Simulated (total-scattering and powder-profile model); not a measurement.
# Peak widths in the powder pattern of Cr₃GaN: size and strain

Cr₃GaN in the cubic space group Pm3̄m, with a = 3.829 Å (computed by DFT). The lines were simulated for Cu Kα₁ and Kα₂ radiation with everything equal but the crystallites: large ones, ones of 20 nm and 8 nm, and ones with a microstrain of 0.2 %. The left panel shows the shape that the simulation gives one line, without its neighbours; the right one shows the widths of all lines. All widths are those of the Kα₁ line alone; the Kα₂ line beside it widens the peak that is measured.

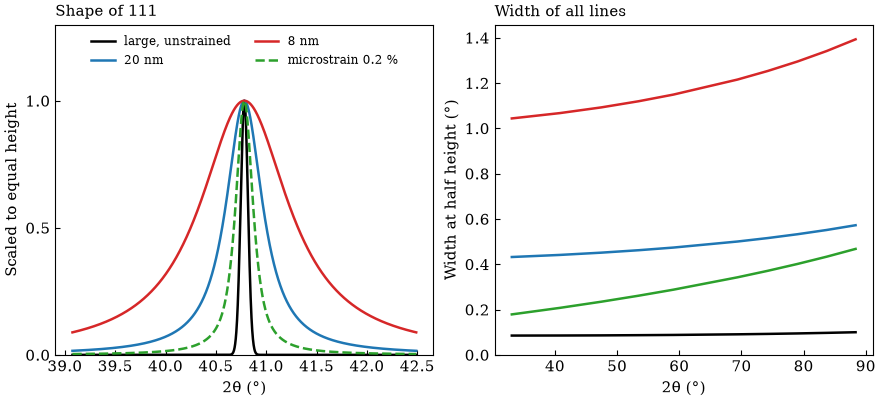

(111) at 40.8° is 0.085° wide for large, unstrained crystallites, which is the instrument's share, and 1.067° for crystallites of 8 nm. Scherrer's formula D = 0.9λ/(β cos θ), with the difference of 0.982° as β, gives 8.6 nm, close to the 8 nm put in. Microstrain, a spread of the lattice constants, broadens lines by 4ε tan θ and so acts most at high angles (0.179° to 0.468° wide over this range at 0.2 %), while the size broadens them by 1/cos θ, nearly evenly at low angles. That difference tells the two apart. The run says nothing on whether this crystal structure is the stable one.
